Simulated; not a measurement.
**AlGaN2 (P-4m2): phonons and vibrational spectra**

Wanted: phonon frequencies of AlGaN2 (P-4m2) and what follows from them.

Main program and level: unnamed code; DFT LDA, scalar-relativistic, plane waves, norm-conserving pseudopotentials.

**1. The structure**

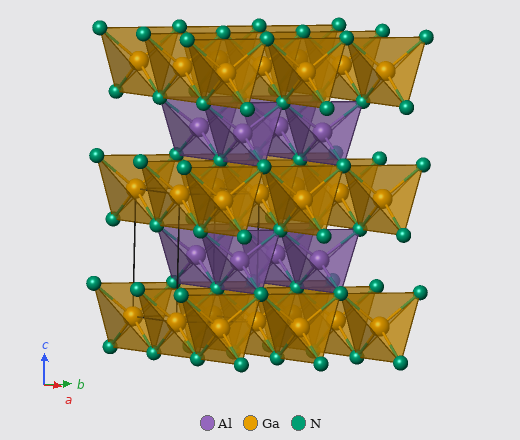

Start, viewed slightly off an axis; aluminium purple, gallium orange, nitrogen teal. 2×2×2 cells are drawn. Some periodic images of atoms are drawn too.

Structure file:

```cif
data_structure
_symmetry_space_group_name_H-M 'P 1'
_symmetry_Int_Tables_number 1
_cell_length_a 3.1409
_cell_length_b 3.1409
_cell_length_c 4.4238
_cell_angle_alpha 90.000
_cell_angle_beta 90.000
_cell_angle_gamma 90.000
_cell_volume 43.64
loop_
_atom_site_label
_atom_site_type_symbol
_atom_site_fract_x
_atom_site_fract_y
_atom_site_fract_z
_atom_site_occupancy
Al1 Al 0.50000 0.50000 0.50000 1
Ga2 Ga 0.00000 0.00000 0.00000 1
N3 N 0.50000 0.00000 0.73826 1
N4 N 0.00000 0.50000 0.26174 1
```

**2. Relaxation**

Harmonic phonons are second derivatives at a point where the forces vanish, and they are wanted at zero stress, so atoms and cell are relaxed first.

input.yaml reads:

```yaml
crystal:
  lattice:
    - [3.1408770487, 0.0, 0.0]
    - [0.0, 3.1408770487, 0.0]
    - [0.0, 0.0, 4.42383794]
  atoms:
    - { symbol: Al, position: [0.5, 0.5, 0.5] }
    - { symbol: Ga, position: [0.0, 0.0, 0.0] }
    - { symbol: "N", position: [0.5, 0.0, 0.73826481] }
    - { symbol: "N", position: [0.0, 0.5, 0.26173519] }
kpoints:
  mp_grid: { grid: [6, 6, 4] }
hamiltonian:
  xc: lda
  pseudopotentials: { kind: nc }
scf:
  occupations: { method: gaussian, width: 0.02 }
output:
  forces: true
  stress: true
  eigenvalues: true
relax:
  adjacent_minimum: "off"
  f_tol: 0.005
  max_steps: 80
  cell: { stress_tol: 0.05 }
```

Started as:

```
$ dft run input.yaml --threads 4 --pin off --max-ram 7168MiB --backend cpu --events-out ev --progress --plain --runs-dir out
```

Numbers of over 12 decimals in the logs are rounded to 6 here.

Output:

```text
Engine: dft, aarch64-unknown-linux-gnu
Pseudopotentials: kind: nc
Pseudopotential: Al, nc, valence charge 3, recommended cutoff 598.650497 eV (normal), Al.nc.paw (PseudoDojo's, or run here from an input of PseudoDojo's: the run reads no file of this project's for it)
Pseudopotential: Ga, nc, valence charge 13, recommended cutoff 1088.45545 eV (normal), Ga.nc.paw (PseudoDojo's, or run here from an input of PseudoDojo's: the run reads no file of this project's for it)
Pseudopotential: N, nc, valence charge 5, recommended cutoff 1142.878222 eV (normal), N.nc.paw (PseudoDojo's, or run here from an input of PseudoDojo's: the run reads no file of this project's for it)
Functional definition: SPW92
  exchange = slater_x
  correlation = pw_c
Crystal: 4 atoms, lattice volume = 43.642 Å³
Basis set: ecut = 1142.878222 eV, 3841 PW (Γ)
Bands: 17, of which v1, the nominal top of the filled ones, is band 13 counted from 1 (12 counted from 0)
Symmetry: 8 space group operations
Space group: P-4m2 (ITA 115), of the structure as read, at distance tolerance 3.5e-5 Å
k-points: 30 of 144 (time reversal used)
Non-local potential: Al, projectors of the file, l = 0: 2, l = 1: 2, l = 2: 2
Non-local potential: Ga, projectors of the file, l = 0: 2, l = 1: 2, l = 2: 2
Non-local potential: N, projectors of the file, l = 0: 2, l = 1: 2
Initial density: superposition of atomic densities (chi_scale 0.1, normalization cell, long waves kept (reshape's long-wave potential 0.06 eV rms))
Initial wavefunctions: pseudopotential atomic-orbital guess
Functional: x = slater, c = lda
SCF iter   1: F=—  HF=-2712.555500 eV  |F-HF|=—  |Δ(HF+E_count)|=         —  Δρ=1.12e-1  dr2=6.17e0  ethr=3.10e-3  ⟨swp⟩=6.3  Hψ=2946  notcnv=0
preconditioner: auto → none  [insulator: Δε(μ)=3.885 eV  Ē_g=16.339 eV  σ=0.020 eV  W_gap=1.00  n_scr=14 (ndim 8)  ℏωp=28.7 eV  f_vac=0.000  D(μ)=0.00/eV (n_scr^D=0)  ε∞_Penn≈4.1]
SCF iter   2: F=—  HF=-2710.985155 eV  |F-HF|=—  |Δ(HF+E_count)|=    1.57e0  Δρ=6.18e-2  dr2=1.04e0  ethr=3.10e-3  ⟨swp⟩=3.5  Hψ=1393  notcnv=0
SCF iter   3: F=—  HF=-2710.697393 eV  |F-HF|=—  |Δ(HF+E_count)|=   2.88e-1  Δρ=1.79e-2  dr2=7.91e-2  ethr=3.10e-3  ⟨swp⟩=2.1  Hψ=934  notcnv=0
SCF iter   4: F=—  HF=-2710.677720 eV  |F-HF|=—  |Δ(HF+E_count)|=   1.97e-2  Δρ=3.60e-3  dr2=4.91e-3  ethr=3.04e-4  ⟨swp⟩=2.6  Hψ=932  notcnv=0
SCF iter   5: F=—  HF=-2710.676183 eV  |F-HF|=—  |Δ(HF+E_count)|=   1.54e-3  Δρ=4.63e-4  dr2=4.15e-5  ethr=1.89e-5  ⟨swp⟩=2.1  Hψ=936  notcnv=0
SCF iter   6: F=—  HF=-2710.676174 eV  |F-HF|=—  |Δ(HF+E_count)|=   8.63e-6  Δρ=1.64e-4  dr2=3.28e-6  ethr=1.60e-7  ⟨swp⟩=2.3  Hψ=846  notcnv=0
SCF iter   7: F=-2710.676175 eV  HF=-2710.676175 eV  |F-HF|=7.96e-9  |Δ(HF+E_count)|=   6.95e-7  Δρ=1.78e-5  dr2=3.83e-8  ethr=3.85e-10  ⟨swp⟩=4.1  Hψ=2401  notcnv=0
SCF 1 converged in 7 iterations: F = -2710.676175 eV  dr2 = 3.83e-8
relax step   1: F+E_penalty+E_count = -2710.67617484 eV  Δ(F+E_penalty+E_count) = +0.000e0 eV  max|allowed force component| = 1.577e-1 eV/Å  Δτ_max = 0.0000 Å  P = -5.671 GPa  Ω = 43.642 Å³  (7 SCF iters, dr2 threshold 1.00e-7 eV, accepted)
Crystal: 4 atoms, lattice volume = 42.943 Å³
Basis set: ecut = 1142.878222 eV, 3777 PW (Γ)
Initial density: handed on by an earlier stage of this run
Initial wavefunctions: those handed on with the density
iter 1 solved again at ethr=2.85e-5 eV; its pass at ethr=3.10e-3 eV (dr2=7.42e-3 eV) is discarded
SCF iter   1: F=—  HF=-2710.697325 eV  |F-HF|=—  |Δ(HF+E_count)|=         —  Δρ=3.86e-3  dr2=6.80e-3  ethr=2.85e-5  ⟨swp⟩=2.1  Hψ=3112  notcnv=0
preconditioner: auto → none  [insulator: Δε(μ)=3.038 eV  Ē_g=15.732 eV  σ=0.020 eV  W_gap=1.00  n_scr=14 (ndim 8)  ℏωp=28.9 eV  f_vac=0.001  D(μ)=0.00/eV (n_scr^D=0)  ε∞_Penn≈4.4]
SCF iter   2: F=—  HF=-2710.695662 eV  |F-HF|=—  |Δ(HF+E_count)|=   1.66e-3  Δρ=1.84e-3  dr2=1.15e-3  ethr=2.62e-5  ⟨swp⟩=2.1  Hψ=854  notcnv=0
SCF iter   3: F=—  HF=-2710.695333 eV  |F-HF|=—  |Δ(HF+E_count)|=   3.29e-4  Δρ=3.34e-4  dr2=3.12e-5  ethr=4.41e-6  ⟨swp⟩=2.0  Hψ=832  notcnv=0
SCF iter   4: F=—  HF=-2710.695319 eV  |F-HF|=—  |Δ(HF+E_count)|=   1.34e-5  Δρ=6.85e-5  dr2=2.57e-6  ethr=1.20e-7  ⟨swp⟩=2.3  Hψ=805  notcnv=0
SCF iter   5: F=-2710.695319 eV  HF=-2710.695319 eV  |F-HF|=2.44e-8  |Δ(HF+E_count)|=   7.36e-7  Δρ=1.89e-5  dr2=7.17e-8  ethr=1.54e-9  ⟨swp⟩=6.8  Hψ=2583  notcnv=0
SCF 2 converged in 5 iterations: F = -2710.695319 eV  dr2 = 7.17e-8
relax step   2: F+E_penalty+E_count = -2710.69531868 eV  Δ(F+E_penalty+E_count) = -1.914e-2 eV  max|allowed force component| = 4.764e-2 eV/Å  Δτ_max = 0.0044 Å  P = -2.614 GPa  Ω = 42.943 Å³  energy of the carried Pulay correction = +7.275e-5 eV  (5 SCF iters, dr2 threshold 4.00e-7 eV, accepted)
Crystal: 4 atoms, lattice volume = 42.366 Å³
Basis set: ecut = 1142.878222 eV, 3713 PW (Γ)
iter 1 solved again at ethr=1.95e-5 eV; its pass at ethr=3.10e-3 eV (dr2=5.06e-3 eV) is discarded
SCF iter   1: F=—  HF=-2710.701434 eV  |F-HF|=—  |Δ(HF+E_count)|=         —  Δρ=3.24e-3  dr2=4.75e-3  ethr=1.95e-5  ⟨swp⟩=1.8  Hψ=2996  notcnv=0
preconditioner: auto → none  [insulator: Δε(μ)=3.139 eV  Ē_g=15.833 eV  σ=0.020 eV  W_gap=1.00  n_scr=14 (ndim 8)  ℏωp=29.1 eV  f_vac=0.001  D(μ)=0.00/eV (n_scr^D=0)  ε∞_Penn≈4.4]
SCF iter   2: F=—  HF=-2710.700255 eV  |F-HF|=—  |Δ(HF+E_count)|=   1.18e-3  Δρ=1.53e-3  dr2=7.76e-4  ethr=1.83e-5  ⟨swp⟩=2.0  Hψ=869  notcnv=0
SCF iter   3: F=—  HF=-2710.700027 eV  |F-HF|=—  |Δ(HF+E_count)|=   2.28e-4  Δρ=2.84e-4  dr2=2.28e-5  ethr=2.98e-6  ⟨swp⟩=2.0  Hψ=850  notcnv=0
SCF iter   4: F=—  HF=-2710.700019 eV  |F-HF|=—  |Δ(HF+E_count)|=   7.80e-6  Δρ=4.63e-5  dr2=1.26e-6  ethr=8.76e-8  ⟨swp⟩=2.6  Hψ=809  notcnv=0
SCF iter   5: F=-2710.700019 eV  HF=-2710.700019 eV  |F-HF|=1.00e-8  |Δ(HF+E_count)|=   3.79e-7  Δρ=1.45e-5  dr2=3.98e-8  ethr=1.54e-9  ⟨swp⟩=6.3  Hψ=2476  notcnv=0
SCF 3 converged in 5 iterations: F = -2710.700019 eV  dr2 = 3.98e-8
relax step   3: F+E_penalty+E_count = -2710.70001891 eV  Δ(F+E_penalty+E_count) = -4.700e-3 eV  max|allowed force component| = 9.229e-3 eV/Å  Δτ_max = 0.0021 Å  P = +0.117 GPa  Ω = 42.366 Å³  energy of the carried Pulay correction = +1.338e-4 eV  (5 SCF iters, dr2 threshold 4.00e-7 eV, accepted)
[...]
relax step   4: F+E_penalty+E_count = -2710.70002819 eV  Δ(F+E_penalty+E_count) = -9.278e-6 eV  max|allowed force component| = 6.014e-4 eV/Å  Δτ_max = 0.0003 Å  P = -0.004 GPa  Ω = 42.391 Å³  energy of the carried Pulay correction = +1.312e-4 eV  (3 SCF iters, dr2 threshold 4.20e-8 eV, accepted)
Initial wavefunctions: pseudopotential atomic-orbital guess (no wavefunctions were taken with the density)
iter 1 solved again at ethr=9.28e-8 eV; its pass at ethr=3.10e-3 eV (dr2=2.41e-5 eV) is discarded
SCF iter   1: F=—  HF=-2710.699927 eV  |F-HF|=—  |Δ(HF+E_count)|=         —  Δρ=1.96e-5  dr2=4.05e-8  ethr=9.28e-8  ⟨swp⟩=3.7  Hψ=4734  notcnv=0
preconditioner: auto → none  [insulator: Δε(μ)=3.110 eV  Ē_g=15.823 eV  σ=0.020 eV  W_gap=1.00  n_scr=14 (ndim 8)  ℏωp=29.1 eV  f_vac=0.001  D(μ)=0.00/eV (n_scr^D=0)  ε∞_Penn≈4.4]
SCF iter   2: F=—  HF=-2710.699927 eV  |F-HF|=—  |Δ(HF+E_count)|=   2.82e-8  Δρ=9.77e-6  dr2=7.46e-9  ethr=1.56e-10  ⟨swp⟩=2.3  Hψ=899  notcnv=0
SCF iter   3: F=—  HF=-2710.699927 eV  |F-HF|=—  |Δ(HF+E_count)|=   3.40e-9  Δρ=2.73e-6  dr2=2.55e-9  ethr=2.87e-11  ⟨swp⟩=2.1  Hψ=736  notcnv=0
SCF iter   4: F=-2710.699927 eV  HF=-2710.699927 eV  |F-HF|=1.68e-11  |Δ(HF+E_count)|=  5.80e-10  Δρ=6.46e-7  dr2=2.16e-11  ethr=1.00e-12  ⟨swp⟩=4.0  Hψ=2490  notcnv=0
SCF 5 converged in 4 iterations: F = -2710.699927 eV  dr2 = 2.16e-11
relax step   5: F+E_penalty+E_count = -2710.69992676 eV  Δ(F+E_penalty+E_count) = +1.014e-4 eV  max|allowed force component| = 5.847e-4 eV/Å  Δτ_max = 0.0000 Å  P = -0.010 GPa  Ω = 42.391 Å³  stress off target by 1.01e-2 GPa  SCF on the basis re-selected at this cell (its energy is not comparable with the rows above)  (4 SCF iters)
basis re-selected at this cell: Δ(F+E_penalty+E_count) = +1.014e-4 eV, ΔP = -0.006 GPa vs the last step (what re-selecting the basis moved, of the pressure what is left beyond the Pulay correction that the steps carried, after the strain that the cell walked since its last selection, with what the two solves' SCF thresholds leave and, on support functions, any second-order correction that the steps lacked; it is no m [...]
SCF converged after 4 iterations
Free energy (F): -2710.699927 eV
Harris-Foulkes:  -2710.699927 eV  (|F-HF|=1.68e-11)
Internal energy: -2710.699927 eV  (E = F + TS)
E sigma→0 (E₀):  -2710.699927 eV
Fermi energy:    10.514023 eV
--- Per-component energies (eV) ---
  E_band       = 13.456899
  E_kinetic    = 2129.360608
  E_local      = -2042.312658  (includes V_loc(G=0)·N_el)
  E_nonlocal   = -1089.614797
  E_hartree    = 801.064091
  E_xc         = -760.563028
  E_vxc        = -586.104522  (∫ρ·V_xc dr)
  E_ewald      = -1748.634143
  E_smearing   = -0.000000  (= −TS)
  E_closure    = -0.000000  (closes the sum)
  Σ components = -2710.699927   (vs F -2710.699927, Δ=0.00e0)
--- Forces (eV/Å), atoms counted from 1 ---
  atom   1  Al    -0.00000000    -0.00000000     0.00000000
  atom   2  Ga    -0.00000000    -0.00000000     0.00000000
  atom   3  N      0.00000000     0.00000000    -0.00058474
  atom   4  N      0.00000000     0.00000000     0.00058474
  max |Σ_I F_I| component: 3.68e-16 eV/Å
--- Stress (GPa, compression-positive) ---
       -0.010140       0.000000      -0.000000
        0.000000      -0.010140      -0.000000
       -0.000000      -0.000000      -0.008947
  P = ⅓ Tr σ = -0.0097 GPa (-0.097 kbar)
--- Band table (eV; the first three rows and the last of 30) ---
  k-point 0: bands = [... 9 lower, 6.5450, 8.7331, 8.9589, 8.9589, 12.0690, 12.4914, 16.5870, 20.3076]
  k-point 1: bands = [... 9 lower, 6.8215, 7.6626, 8.5619, 8.5619, 12.9647, 13.5133, 16.9083, 19.2254]
  k-point 2: bands = [... 9 lower, 7.3421, 7.3421, 7.9262, 7.9262, 14.3117, 14.4374, 17.0224, 18.2483]
  k-point 29: bands = [... 9 lower, 4.8293, 5.5965, 5.6039, 5.6039, 15.1570, 15.1570, 18.0044, 19.8895]
--- Relaxed structure (4 steps of the walk, 4 accepted, 1 SCFs on fresh bases) ---
  F+E_penalty+E_count = -2710.69992676 eV   max|allowed force component| = 5.847e-4 eV/Å   (the final SCF, on the basis selected at the relaxed cell)
  cell:  # Å, volume = 42.3907 Å³
    - [3.111542, 0.0, 0]
    - [0.0, 3.111542, 0.0]
    - [0, 0.0, 4.378441]
  atoms:
    - { symbol: Al, position: [0.500000, 0.500000, 0.500000] }
    - { symbol: Ga, position: [0, 0.0, 0] }
    - { symbol: N, position: [0.500000, 0.0, 0.739655] }
    - { symbol: N, position: [0, 0.500000, 0.260345] }
```

Run time: 19 s. Hardware: 4 threads of Arm Neoverse N1, shared host; peak memory 0.39 GiB; 75 s of CPU time.

Step by step:

| step | energy less that of the first step (eV) | largest force component (eV/Å) | pressure (GPa) | volume (Å³) |
| --- | --- | --- | --- | --- |
| 1 | 0.0000 | 0.1577 | -5.67 | 43.64 |
| 2 | -0.0191 | 0.0476 | -2.61 | 42.94 |
| 3 | -0.0238 | 0.0092 | 0.12 | 42.37 |
| 4 | -0.0239 | 0.0006 | 0.00 | 42.39 |
| 5* | -0.0238 | 0.0006 | -0.01 | 42.39 |

Relaxation steps marked * repeat the geometry before them on a plane-wave basis chosen anew for their cell, so energy and pressure can jump there.

Forces are held to the 8 operations that the run works with; a distortion that breaks them can't arise in this run.

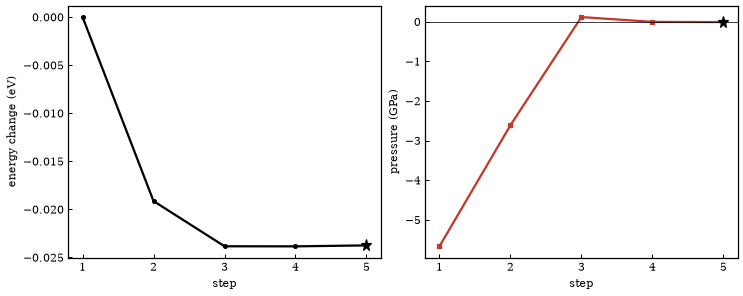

Energy and pressure along the relaxation. Stars mark steps on a basis chosen anew.

| conventional cell, symmetrised | before | after | change |
| --- | --- | --- | --- |
| a (Å) | 3.141 | 3.112 | -0.9 % |
| b (Å) | 3.141 | 3.112 | -0.9 % |
| c (Å) | 4.424 | 4.378 | -1.0 % |
| volume (Å³/atom) | 10.91 | 10.60 | -2.9 % |

The relaxed structure:

```xyz
4
Lattice="3.1115 0.0000 0.0000 0.0000 3.1115 0.0000 0.0000 0.0000 4.3784" Properties=species:S:1:pos:R:3 pbc="T T T"
Al    1.5558    1.5558    2.1892
Ga    0.0000    0.0000    0.0000
N     1.5558    0.0000    3.2385
N     0.0000    1.5558    1.1399
```

A gap read on the k-mesh alone can miss the band edges.

This step gave:

```
pressure           : -0.009742 GPa
gap on the k-mesh  : 3.110 eV
volume per atom    : 10.60 Å³
direct gap on mesh : 3.110 eV
```

In this step the volume went from 10.91 to 10.60 Å³/atom.

**3. Relaxing to small forces for the phonons**

Phonons need a cell at rest on their own settings, so the relaxation is repeated with tight tolerances on forces and stress, using the mesh and the filling of the phonon run that follows.

input.yaml reads:

```yaml
crystal:
  lattice:
    - [3.1115417644, 0.0, 0.0]
    - [0.0, 3.1115417644, 0.0]
    - [0.0, 0.0, 4.3784405486]
  atoms:
    - { symbol: Al, position: [0.5, 0.5, 0.5] }
    - { symbol: Ga, position: [0.0, 0.0, 0.0] }
    - { symbol: "N", position: [0.5, 0.0, 0.7396550468] }
    - { symbol: "N", position: [0.0, 0.5, 0.2603449532] }
kpoints:
  mp_grid: { grid: [8, 8, 4] }
hamiltonian:
  xc: lda
  pseudopotentials: { kind: nc }
scf:
  occupations: { method: fixed }
output:
  forces: true
  stress: true
  eigenvalues: true
relax:
  adjacent_minimum: "off"
  f_tol: 0.001
  max_steps: 60
  cell: { stress_tol: 0.01 }
```

Output:

```text
[...]
Crystal: 4 atoms, lattice volume = 42.391 Å³
Basis set: ecut = 1142.878222 eV, 3713 PW (Γ)
Bands: 17, of which v1, the nominal top of the filled ones, is band 13 counted from 1 (12 counted from 0)
Symmetry: 8 space group operations
[...]
k-points: 45 of 256 (time reversal used)
[...]
--- Relaxed structure (2 steps of the walk, 2 accepted, 1 SCFs on fresh bases) ---
[...]
cell:  # Å, volume = 42.3904 Å³
    - [3.111316, 0, 0]
    - [0, 3.111316, 0]
    - [0, 0, 4.379039]
  atoms:
    - { symbol: Al, position: [0.5, 0.5, 0.500000] }
    - { symbol: Ga, position: [0, 0, 0] }
    - { symbol: N, position: [0.5, 0, 0.739658] }
    - { symbol: N, position: [0, 0.5, 0.260342] }
[key lines of the parts left out:]
SCF converged after 5 iterations
Free energy (F): -2710.701742 eV
Fermi energy:    8.958278 eV
P = ⅓ Tr σ = -0.0019 GPa (-0.019 kbar)
```

The job ended after 19 s (4 threads; peak memory 0.4 GiB; 73 s of CPU time).

Little changed from the start: no atom moved by 0.005 Å and no cell edge by 0.1 %.

Numbers from this step:

| Property | Result |
| --- | --- |
| pressure | -0.001915 GPa |
| gap on the k-mesh | 3.111 eV |
| direct gap on mesh | 3.111 eV |

The largest force component left is 0.38 meV/Å and the pressure is -0.002 GPa, within the tolerances set. The cell now holds 10.60 Å³/atom.

(Part 1 of 2 ends here.)

[Logs are printed without paths, hosts, clocks, repeated set-up lines and the standing remarks that a program may print on its own settings, such as how far it seeks lower states.]

[Hosts, paths, dates, database ids (printed as entryN), source tags and the programs' standing remarks are cut or masked in the printed files.]
